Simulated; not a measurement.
# GdRh₂: exchange against distance

GdRh₂, cubic, space group Fd3̄m (No. 227); a = 7.531 Å. The couplings belong to the ferromagnetic state, calculated with the LDA functional (a plane-wave cutoff of 420 eV and 8 × 8 × 8 k-points); the moments are 6.96 μB on Gd, counted near the atoms alone. They come from small turns of the moments, whose directions were held while everything else could respond. Energies follow E = −Σ J(ij) e(i)·e(j) over all i ≠ j (each pair enters twice) with unit vectors e; J > 0 favours parallel moments.

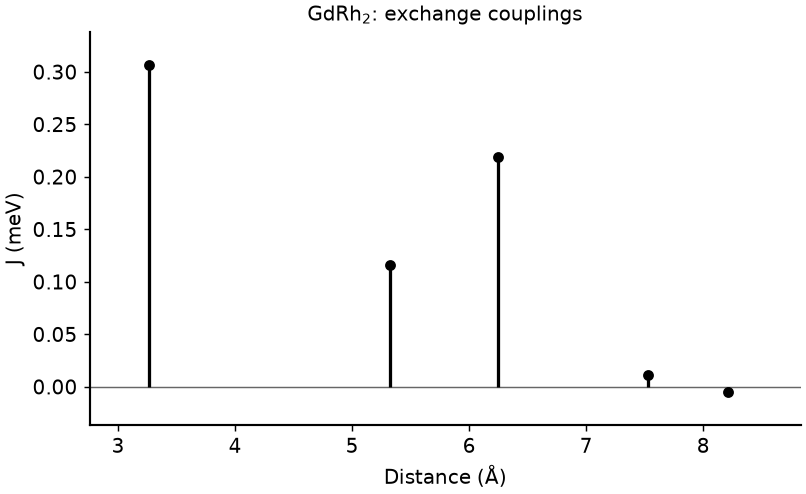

The couplings that matter, and how the neighbours point in this state:

| distance (Å) | parallel neighbours | antiparallel neighbours | J (meV) |
| --- | --- | --- | --- |
| 3.26 | 4 | 0 | 0.31 |
| 5.33 | 12 | 0 | 0.12 |
| 6.24 | 12 | 0 | 0.22 |
| 7.53 | 6 | 0 | 0.01 |
| 8.21 | 12 | 0 | −0.01 |
| 9.78 | 16 | 0 | 0.01 |
| 10.65 | 12 | 0 | 0.00 |

**What is the strongest coupling?** The strongest coupling, 0.31 meV, joins Gd–Gd pairs 3.26 Å apart (4 neighbours) and favours parallel moments.

**Add up the couplings of one atom, with a plus sign for parallel and a minus sign for antiparallel neighbours. Which ordering temperature does mean-field theory give?** The sum is 5.42 meV. Mean-field theory for classical spins gives T = 2 × 5.42 meV / (3 k_B) = 42 K. Couplings too weak for the table change this by about three percent, and fluctuations bring the real transition of such a model lower.

As a check, the couplings were set against total energies of other collinear orders: the costliest of the four lies 7.26 meV a magnetic atom above this state in self-consistent runs, and 7.68 meV by the couplings. This is the order of the calculation; it isn't set against experiment here. The cell is a computed one from the Materials Project, not a measured one.

Run times and hardware (LDA, spin-polarised, GdRh2, cutoff 420 eV), all on 4 threads of Intel Xeon Platinum 8488C (Sapphire Rapids), shared host:

| run | atoms | k-mesh | runs | wall time |
| --- | --- | --- | --- | --- |
| SCF | 6 | 8×8×8 | 1 | 10 s |
| SCF | 12 | 8×4×8 | 1 | 30 s |
| SCF | 12 | 8×8×4 | 2 | 17 s each |
| SCF, exchange couplings and bands, from a saved state | 6 | 8×8×8 | 1 | 5.1 min |

Each time is that of one step. Some steps read the files of earlier runs, which need not all be listed here.
